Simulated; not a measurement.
# AlH3 (Fd-3m): V_H, q = 0, part 2 of 2

How does the lattice of AlH3 (Fd-3m) respond to V_H at charge 0, and which states lie at the filling edge? The model is a cell of 128 host atoms with 1 H taken out.

Plane-wave PAW DFT, PBEsol; relaxation and single points of a defect supercell.

So far: Set-up; Geometry, PBEsol.

### 3. Levels and charges at this geometry

Level of this step: plane-wave PAW DFT, PBEsol; single point of a neutral defect supercell on the structure relaxed with PBEsol.

Defect states can disperse in a cell of this size, so the energy is taken again at a 2×2×2 shifted mesh, on the relaxed structure. This run also reports how far each state near the gap is spread, and the spin density at the nuclei.

The sampling is now a 2×2×2 shifted mesh.

File q0_M1.point/input.yaml:

```yaml
crystal:
  checkpoint: "../q0_M1.relax.run"
  host: checkpoint
basis:
  ecutwfc: 420
  xc_grid: 2
hamiltonian:
  xc: pbesol
kpoints:
  mp_grid: { grid: [2, 2, 2], shift: [0.5, 0.5, 0.5] }
magnetization:
  spin_polarized: true
  initial_magnetization: 1
  spin_locking: { lock_magnetization: hard }
scf:
  occupations: { method: fermi_dirac, width: 0.01 }
  max_iter: 60
output:
  forces: true
  eigenvalues: true
  charged_corrections:
    epsilon: 3.61
    static_epsilon: 7.73
    defect_position: [0.347455, 0.347455, 0.652545]
  eigenstates: { localisation: true }
  populations: true
  efg: {}
checkpoint:
  read: "../q0_M1.relax.run"
  write: "../q0_M1.point.run"
  compress: false
  write_wavefunctions: false
  write_every: 100000
```

The run is started by

```sh
$ dft run input.yaml --threads 4 --pin off --max-ram 6594MiB --backend cpu --events-out ev --progress --plain --runs-dir out
```

Numbers of over 12 decimals in the logs are rounded to 6 here.

The program printed:

```text
[...]
crystal.checkpoint: the structure is that of <dir>, a `relax` run, at its step 4: its result, under pbesol at a charge of 0 e; 127 atoms read, 0 with a starting moment; crystal.structure_sha256 for this input is
[...]
Crystal: 127 atoms, lattice volume = 1468.243 Å³
Basis set: ecut = 420 eV, 28763 PW (Γ), exchange–correlation on 180×180×180 points (8 copies of the dense FFT grid, shifted against one another)
Bands: 223, of which v1, the nominal top of the filled ones, is band 96 counted from 1 (95 counted from 0)
Symmetry: 1 space group operations
[...]
k-points: 4 of 8 (time reversal used)
[...]
Starting moments: Σ|m| = 1 μB on 127 of 127 sites; this step starts from the density that it was given
[...]
iter 1 solved again at ethr=1.93e-6 eV; its pass at ethr=3.10e-3 eV (dr2=3.69e-3 eV) is discarded
[...]
SCF iter   6: F=-18269.835049 eV  HF=-18269.835049 eV  |F-HF|=1.16e-8  |Δ(HF+E_count)|=   1.12e-7  Δρ=2.93e-7 (↑2.93e-7 ↓2.66e-7)  dr2=1.02e-8  dr2_m=9.30e-11  M=1.000 μB ∫|m|=1.044 μB  ethr=5.24e-11  ⟨swp⟩=13.1  Hψ=10294  notcnv=0
SCF 1 converged in 6 iterations: F = -18269.835049 eV  dr2 = 1.02e-8
[...]
SCF converged after 6 iterations
Stability checked in part: among states of this total moment the steps that led to this state did not find it unstable. No probe was made; neither looks for a lower state of another moment (fixed_total_moment; see scf.lower_state_search)
Magnetization: 1.0000 μB (96.0000 up, 95.0000 down)
Absolute magnetization: 1.0522 μB (∫|ρ↑−ρ↓|, with the PAW one-centre terms)
[...]
Per-site moments (μB) at R_I (Å): [(0.000179919, 0.708297), (0.000179918, 0.708239), (0.00118978, 0.708102), [... 124 left out ...]
Free energy (F): -18269.835049 eV
[...]
Internal energy: -18269.835049 eV  (E = F + TS)
E sigma→0 (E₀):  -18269.835049 eV
Fermi energy:    1.459472 (↑ 1.976468, ↓ 0.819815) eV
[...]
--- Forces (eV/Å), atoms counted from 1 ---
  atom   1  Al    -0.00168344     0.00146039    -0.00014625
  atom   2  Al    -0.00174671     0.00167456     0.00083901
  [... 10 atoms left out ...]
  atom  13  H      0.01951362     0.01489126    -0.01119334
  [... 1 atom left out ...]
  atom  15  H      0.01659459     0.01841734    -0.01160003
  [... 3 atoms left out ...]
  atom  19  Al    -0.02853301    -0.02778460    -0.00405397
  atom  20  Al     0.02970602     0.02898944    -0.00355757
  [... 1 atom left out ...]
  atom  22  H     -0.01035951    -0.00679011     0.01183328
  atom  23  H      0.00999293     0.00533616     0.01179210
  atom  24  H     -0.00685764    -0.00961949     0.01061248
  atom  25  H      0.00596593     0.01145996     0.01158061
  [... 3 atoms left out ...]
  atom  29  H     -0.01681542    -0.01602558    -0.01112306
  [... 1 atom left out ...]
  atom  31  H     -0.01636533    -0.01851887    -0.01191622
  [... 96 atoms left out ...]
  max |Σ_I F_I| component: 6.71e-6 eV/Å
--- PAW observables at the nuclei: V_zz in 10²¹ V/m², potentials from the cell's mean, atoms counted from 1 ---
  [... 24 lines on atoms farther from the defect left out ...]
  atom  13  H  V_zz =    +1.100623   η = 0.2343   by run symmetry: allowed
            electrostatic potential = -36.143003 V   contact ρ = 2.930163 e/Å³   contact ρ_s (e/Å³): all electrons +0.025269, valence +0.025373
  [... 2 lines on atoms farther from the defect left out ...]
  atom  15  H  V_zz =    +1.102144   η = 0.2339   by run symmetry: allowed
[...]
atom  19  Al V_zz =    +0.862539   η = 0.1209   by run symmetry: allowed
[...]
atom  20  Al V_zz =    +0.863275   η = 0.1184   by run symmetry: allowed
[...]
atom  22  H  V_zz =    +1.155221   η = 0.2246   by run symmetry: allowed
[...]
atom  23  H  V_zz =    +1.154960   η = 0.2247   by run symmetry: allowed
[...]
atom  24  H  V_zz =    +1.155587   η = 0.2243   by run symmetry: allowed
[...]
atom  25  H  V_zz =    +1.155175   η = 0.2246   by run symmetry: allowed
[...]
atom  29  H  V_zz =    +1.101308   η = 0.2338   by run symmetry: allowed
[...]
atom  31  H  V_zz =    +1.101452   η = 0.2340   by run symmetry: allowed
[...]
--- Band table (eV; the first three rows and the last of 8) ---
[...]
[... further k-points left out ...]
--- Löwdin populations: 127 sites ---
  site symbol       q [e]    m [muB]
     0     Al      2.3069     0.0012
     1     Al      2.3070     0.0012
  [... 10 atoms left out ...]
    12      H      1.1934     0.0070
  [... 1 atom left out ...]
    14      H      1.1934     0.0070
  [... 3 atoms left out ...]
    18     Al      2.4504     0.3152
    19     Al      2.4502     0.3150
  [... 1 atom left out ...]
    21      H      1.1916     0.0218
    22      H      1.1916     0.0218
    23      H      1.1916     0.0219
    24      H      1.1916     0.0219
  [... 3 atoms left out ...]
    28      H      1.1935     0.0070
  [... 1 atom left out ...]
    30      H      1.1935     0.0070
  [... 96 atoms left out ...]
  spilling = 0.013640 (of n_electrons = 191.000000)
```

It took 3.9 min on 4 threads of Arm Neoverse V2, shared host; peak memory 6 GiB; 15 min of CPU time.

In the SCF lines HF is the Harris–Foulkes energy and dr2 the Hartree energy of the density residual, in eV; the loop may stop once dr2 is under the threshold and the program's other checks hold. Hψ counts applications of the Hamiltonian.

Under PBEsol at a 2×2×2 shifted mesh the largest force component on this structure is 0.03 eV/Å.

States next to the filling edge at the first k-point, on the run's own zero (eigenstates.tsv). The participation number counts the atoms that a state is spread over, of 127; bands count from 0.

```
spin  band  energy (eV)  occupation  participation  largest share on  share
down    89       -1.151        1.00           82.1              H125   0.02
down    90       -1.141        1.00           73.4               H95   0.03
down    91       -1.123        1.00           68.0               H69   0.03
down    92       -1.109        1.00           81.4               H29   0.02
down    93       -0.388        1.00           73.6                H6   0.03
down    94       -0.263        1.00           75.5               H29   0.01
down    95        1.911        0.00           14.5              Al19   0.16
down    96        2.951        0.00           95.4               Al4   0.03
down    97        2.957        0.00           84.1              Al83   0.03
down    98        2.997        0.00           82.1              Al99   0.03
down    99        3.015        0.00           79.0              Al66   0.03
  up    90       -1.151        1.00           74.1              H117   0.03
  up    91       -1.131        1.00           67.1              H101   0.03
  up    92       -1.119        1.00           78.7              H121   0.02
  up    93       -0.433        1.00           74.2               H43   0.03
  up    94       -0.274        1.00           75.4              H103   0.02
  up    95        1.002        1.00           12.5              Al19   0.18
  up    96        2.940        0.00           95.6               Al4   0.03
  up    97        2.951        0.00           84.3              Al83   0.03
  up    98        2.962        0.00           83.2              Al99   0.04
  up    99        3.004        0.00           96.4              Al49   0.02
  up   100        3.012        0.00           82.2              Al66   0.03
```

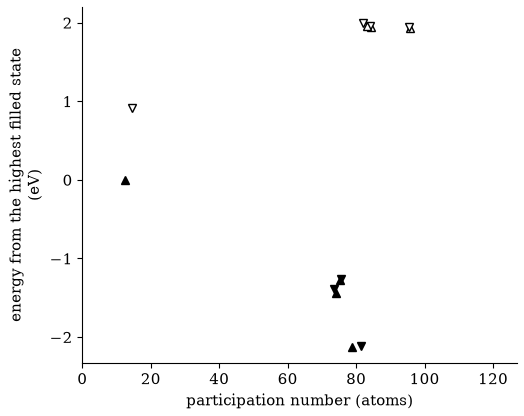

States next to the filling edge at the first k-point: energy against spread. Filled marks are occupied, open marks empty; triangles up and down are the spins.

Under PBEsol at the first k-point of a 2×2×2 shifted mesh, the highest filled state is spin up, spread over 13 of 127 atoms, and the lowest empty one, 0.91 eV above it, is spin down, spread over 14 of 127 atoms.

Löwdin populations of the atoms near the centre, and their excess over far atoms of the same element, which can also hold differences between inequivalent host sites (the log counts sites from 0):

```
atom  distance from the centre (Å)  electrons  excess
Al20                          1.66      2.450   0.142
Al19                          1.66      2.450   0.142
 H31                          2.27      1.193  -0.010
 H29                          2.27      1.193  -0.010
 H13                          2.27      1.193  -0.010
 H15                          2.27      1.193  -0.010
 H23                          2.53      1.192  -0.012
 H25                          2.53      1.192  -0.012
```

The atoms' spheres hold 0.23 of the 1 μB, none over 0.03 μB.

Contact couplings A = (2/3) μ0 ge μB gN μN ρs / (2S h), for each element's most abundant magnetic isotope:

```
atom  isotope  distance from the centre (Å)  contact spin density (e/Å³)  A (MHz)
Al19     27Al                          1.66                         1.68    290.9
Al20     27Al                          1.66                         1.68    290.2
Al17     27Al                          3.34                        0.267     46.1
Al18     27Al                          3.33                        0.266     46.0
 H24       1H                          2.53                       0.0631     41.8
 H25       1H                          2.53                       0.0630     41.7
 H23       1H                          2.53                       0.0629     41.7
 H22       1H                          2.54                       0.0628     41.6
 Al3     27Al                          4.80                        0.159     27.5
 Al4     27Al                          4.81                        0.159     27.4
```

### 4. A twin run

The first relaxation is repeated from another random start, with a change in its input.

File q0_M1.try0/input.yaml:

```yaml
crystal:
  lattice:
    - [0.0, 4.51051379, 4.51051379]
    - [4.51051379, 0.0, 4.51051379]
    - [4.51051379, 4.51051379, 0.0]
  atoms:
    - { symbol: Al, position: [0.125, 0.625, 0.625] }
    - { symbol: Al, position: [0.625, 0.125, 0.625] }
    - { symbol: Al, position: [0.625, 0.625, 0.125] }
    - { symbol: Al, position: [0.625, 0.625, 0.625] }
    - { symbol: H, position: [0.30329928, 0.30329928, 0.69670072] }
    - { symbol: H, position: [0.69670072, 0.69670072, 0.30329928] }
    - { symbol: H, position: [0.30329928, 0.69670072, 0.30329928] }
    - { symbol: H, position: [0.69670072, 0.30329928, 0.69670072] }
    - { symbol: H, position: [0.69670072, 0.30329928, 0.30329928] }
    - { symbol: H, position: [0.30329928, 0.69670072, 0.69670072] }
    - { symbol: H, position: [0.94670072, 0.94670072, 0.55329928] }
    - { symbol: H, position: [0.55329928, 0.55329928, 0.94670072] }
    - { symbol: H, position: [0.94670072, 0.55329928, 0.94670072] }
    - { symbol: H, position: [0.55329928, 0.94670072, 0.55329928] }
    - { symbol: H, position: [0.55329928, 0.94670072, 0.94670072] }
    - { symbol: H, position: [0.94670072, 0.55329928, 0.55329928] }
  supercell: [2, 2, 2]
  defects: [{ vacancy: 21 }]
basis:
  ecutwfc: 420
  xc_grid: 2
hamiltonian:
  xc: pbesol
kpoints:
  mp_grid: { grid: [1, 1, 1] }
magnetization:
  spin_polarized: true
  initial_magnetization: 1
scf:
  occupations: { method: fermi_dirac, width: 0.01 }
  max_iter: 60
output:
  forces: true
  charged_corrections:
    epsilon: 3.61
    static_epsilon: 7.73
    defect_position: [0.347455, 0.347455, 0.652545]
relax:
  f_tol: 0.02
  max_steps: 40
  random_displacement: { amplitude: 0.03, seed: 9442 }
```

The program printed:

```text
[...]
Crystal: 127 atoms, lattice volume = 1468.243 Å³
Basis set: ecut = 420 eV, 28763 PW (Γ), exchange–correlation on 180×180×180 points (8 copies of the dense FFT grid, shifted against one another)
Bands: 223, of which v1, the nominal top of the filled ones, is band 96 counted from 1 (95 counted from 0)
Symmetry: 1 space group operations
k-points: 1
[...]
Starting moments: Σ|m| = 1 μB on 127 of 127 sites
[...]
SCF iter   1: F=—  HF=-18292.883713 eV  |F-HF|=—  |Δ(HF+E_count)|=         —  Δρ=3.75e-2 (↑3.69e-2 ↓3.75e-2)  dr2=6.78e1  dr2_m=5.61e-2  M=1.000 μB ∫|m|=1.027 μB  β_m=1.00  ethr=3.10e-3  ⟨swp⟩=6.0  Hψ=2222  notcnv=0  defer=108
[...]
SCF iter   7: F=—  HF=-18269.081883 eV  |F-HF|=—  |Δ(HF+E_count)|=   2.79e-2  Δρ=2.24e-4 (↑2.24e-4 ↓2.23e-4)  dr2=1.42e-3  dr2_m=2.37e-4  M=1.000 μB ∫|m|=1.046 μB  β_m=0.30  ethr=6.91e-6  ⟨swp⟩=2.5  Hψ=423  notcnv=0  defer=237
[...]
spin-set hold released at iteration 7 (site moments contracting): the magnetisation degrees of freedom join the quasi-Newton model from the next iteration; the mixer history was flushed
SCF iter   8: F=—  HF=-18269.085377 eV  |F-HF|=—  |Δ(HF+E_count)|=   3.49e-3  Δρ=1.65e-4 (↑1.65e-4 ↓1.65e-4)  dr2=7.93e-4  dr2_m=1.35e-4  M=1.000 μB ∫|m|=1.047 μB  β_m=0.65  ethr=7.41e-7  ⟨swp⟩=2.0  Hψ=419  notcnv=0  defer=237
[...]
SCF iter  10: F=-18269.089966 eV  HF=-18269.089965 eV  |F-HF|=1.64e-6  |Δ(HF+E_count)|=   8.31e-5  Δρ=3.33e-6 (↑3.33e-6 ↓3.32e-6)  dr2=1.24e-6  dr2_m=1.56e-8  M=1.000 μB ∫|m|=1.052 μB  ethr=5.24e-9  ⟨swp⟩=4.5  Hψ=1017  notcnv=0
SCF 1 converged in 10 iterations: F = -18269.089966 eV  dr2 = 1.24e-6
[...]
relax step   1: F+E_penalty+E_count = -18269.08996628 eV  Δ(F+E_penalty+E_count) = +0.000e0 eV  max|allowed force component| = 5.346e-1 eV/Å  Δτ_max = 0.0000 Å  (10 SCF iters, dr2 threshold 1.00e-5 eV, accepted)
[...]
relax step   2: F+E_penalty+E_count = -18269.44413431 eV  Δ(F+E_penalty+E_count) = -3.542e-1 eV  max|allowed force component| = 1.736e-1 eV/Å  Δτ_max = 0.1128 Å  (6 SCF iters, dr2 threshold 1.79e-5 eV, accepted)
[...]
relax step   4: F+E_penalty+E_count = -18269.50229156 eV  Δ(F+E_penalty+E_count) = -8.062e-9 eV  max|allowed force component| = 1.764e-2 eV/Å  Δτ_max = 0.0000 Å  (2 SCF iters, accepted)
NSCF: frozen V_eff on 1 k-points
[...]
SCF converged after 2 iterations
Magnetization: 1.0000 μB (96.0000 up, 95.0000 down)
Absolute magnetization: 1.0625 μB (∫|ρ↑−ρ↓|, with the PAW one-centre terms)
[...]
Per-site moments (μB) at R_I (Å): [(6.583953792029336e-5, 0.708693), (6.601110198083299e-5, 0.708729), (0.00083849, 0.708446), [... 124 left out ...]
Free energy (F): -18269.502292 eV
[...]
Internal energy: -18269.502292 eV  (E = F + TS)
E sigma→0 (E₀):  -18269.502292 eV
Fermi energy:    1.528665 eV
[...]
--- Forces (eV/Å), atoms counted from 1 ---
  atom   1  Al     0.00633228    -0.00411035    -0.00334913
  atom   2  Al    -0.00336497     0.00596269    -0.00839653
  [... 10 atoms left out ...]
  atom  13  H     -0.01346142     0.00220541     0.00408613
  [... 1 atom left out ...]
  atom  15  H      0.00528395    -0.01764316    -0.00076953
  [... 3 atoms left out ...]
  atom  19  Al     0.00317869     0.01272117     0.00137715
  atom  20  Al    -0.00383604     0.00760723     0.00329094
  [... 1 atom left out ...]
  atom  22  H      0.00191639    -0.00681276    -0.00888591
  atom  23  H     -0.00401038     0.00503468    -0.00732085
  atom  24  H     -0.00590368    -0.00234274    -0.00898583
  atom  25  H      0.00774307    -0.00832331    -0.01389151
  [... 3 atoms left out ...]
  atom  29  H      0.01506556    -0.00321361     0.00164556
  [... 1 atom left out ...]
  atom  31  H     -0.00297334     0.00748897     0.00050299
  [... 96 atoms left out ...]
  max |Σ_I F_I| component: 9.47e-5 eV/Å
--- Band table (eV) ---
[...]
--- The result so far, ahead of a search for a lower minimum behind the relaxation; the run's own can be another ---
--- Relaxed structure (4 steps of the walk, 4 accepted, 0 SCFs on fresh bases) ---
  F+E_penalty+E_count = -18269.50229156 eV   max|allowed force component| = 1.764e-2 eV/Å
  atoms:
    - { symbol: Al, position: [0.063271, 0.313621, 0.311440] }
    - { symbol: Al, position: [0.313247, 0.063778, 0.311304] }
    [... 10 atoms left out ...]
    - { symbol: H, position: [0.474167, 0.280406, 0.478798] }
    [... 1 atom left out ...]
    - { symbol: H, position: [0.281126, 0.474327, 0.478714] }
    [... 3 atoms left out ...]
    - { symbol: Al, position: [0.312592, 0.312899, 0.567403] }
    - { symbol: Al, position: [0.312910, 0.312859, 0.806508] }
    [... 1 atom left out ...]
    - { symbol: H, position: [0.149858, 0.349222, 0.652412] }
    - { symbol: H, position: [0.348699, 0.150167, 0.848377] }
    - { symbol: H, position: [0.348616, 0.150160, 0.652427] }
    - { symbol: H, position: [0.150142, 0.349102, 0.848384] }
    [... 3 atoms left out ...]
    - { symbol: H, position: [0.281029, 0.474337, 0.765558] }
    [... 1 atom left out ...]
    - { symbol: H, position: [0.474469, 0.280516, 0.766180] }
    [... 223 atoms left out ...]
```

It took 72 s on 4 threads; peak memory 2.2 GiB; 4.7 min of CPU time.

The change under test: free moment. Keys that steer the run, such as step limits, occupations and the start, can differ too, as the input shows.

Step by step:

```
step  energy less that of the first step (eV)  largest force component (eV/Å)
   1                                   0.0000                          0.5346
   2                                  -0.3542                          0.1736
   3                                  -0.4123                          0.0176
   4                                  -0.4123                          0.0176
```

The atoms that moved most (Å, from the sites as typed, ahead of the random displacement, the mean shift of all atoms taken out):

```
atom      dx      dy     dz  length
 H29  -0.091  -0.059  0.046   0.118
 H15   0.057   0.091  0.047   0.117
 H31  -0.060  -0.083  0.043   0.110
 H13   0.083   0.058  0.039   0.109
 H27  -0.039  -0.032  0.051   0.071
Al20  -0.051  -0.049  0.004   0.070
 H12   0.036   0.032  0.049   0.068
Al19   0.048   0.047  0.002   0.067
```

With the change (free moment) the relaxation ends 0.001 eV above the first, level with it.

The relaxation ends 3.2 meV an atom lower than the displaced start, with a largest force component of 0.018 eV/Å.

### 5. Summary of results

| Quantity | Value |
| --- | --- |
| charge | 0 |
| total moment | 1.00 μB, locked in the input |
| energy gained in the first finished relaxation of this state as set up | 0.44 eV, from the randomly displaced start |
| largest displacement from the ideal sites | 0.11 Å |
| atoms nearest to the centre | Al 1.66, Al 1.66, H 2.27, H 2.27, H 2.27, H 2.27 Å |
| highest filled state at the first k-point | spin up, spread over 13 of 127 atoms |
| lowest empty state at the first k-point | 0.91 eV above it, spin down, spread over 14 of 127 atoms |
| largest contact hyperfine coupling | 291 MHz (27Al, Al19) |

What this shows: At charge 0 the cell relaxes by 0.44 eV from its start (a figure that depends in part on that start) in its first finished relaxation; after the last one (PBEsol) atoms stand up to 0.11 Å from the ideal sites; at the first k-point the highest filled state is spread over 13 of 127 atoms and the lowest empty one lies 0.91 eV above it. place-levels (PBEsol) holds charge 0 at 1 μB, and puts (+1/0) at 1.67 eV and (0/−1) at 1.77 eV above the valence top, with a gap of 2.94 eV. The energy fell by 0.438 eV from the randomly displaced start; against the sites as typed, H29 ends farthest off, by 0.11 Å, once the mean shift is taken out. With the change (free moment) the relaxation ends 0.001 eV above the first, level with it. Limits: PBEsol makes the gap too small and tends to spread out bound carriers.

[Logs are printed without paths, hosts, clocks, repeated set-up lines and the standing remarks that a program may print on its own settings, such as how far it seeks lower states.]

[Hosts, paths, dates, database ids (printed as entryN), source tags and the programs' standing remarks are cut or masked in the printed files.]

[A defect's name tells the site on which it was built; relaxed atoms can leave that site.]

[For some hosts the program warned that the k-mesh of the response run may be too coarse for force constants and the static dielectric constant; such warnings are not shown here.]
